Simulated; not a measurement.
# Electron bands of Al₂Pt, by element

Al₂Pt, cubic, space group Fm3̄m (No. 225), a = 5.910 Å. Calculated with the LDA functional (a plane-wave cutoff of 420 eV and 12 × 12 × 12 k-points). The size of the dots shows how much of each state lies on each element, as shares of the weight projected on atoms.

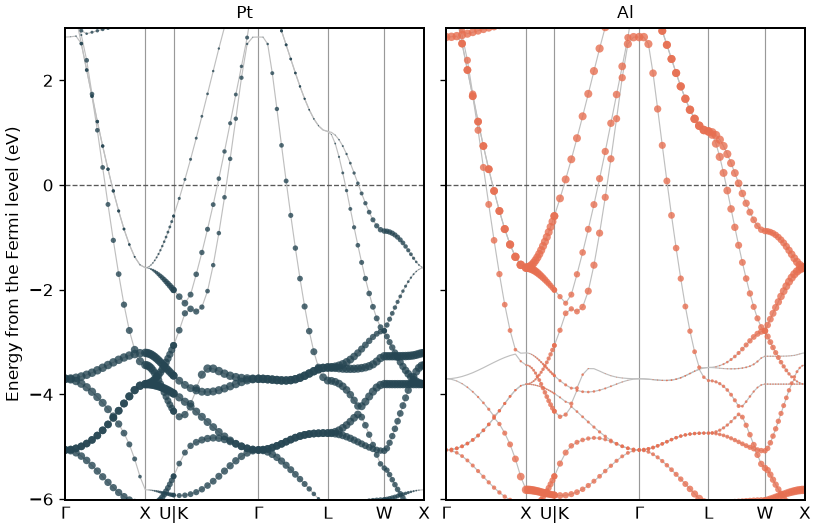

Within 0.3 eV of the Fermi level the states on these lines have 81 % of their weight on Al and 19 % on Pt. The run leaves out spin–orbit coupling, which for Pt splits and shifts bands noticeably.

The run (SCF, bands and DOS, LDA, Al2Pt, 3 atoms, k-mesh 12×12×12, cutoff 420 eV, dense mesh 18×18×18) took 12 s on 2 threads of AMD EPYC 7R43 (Zen 3), shared host.
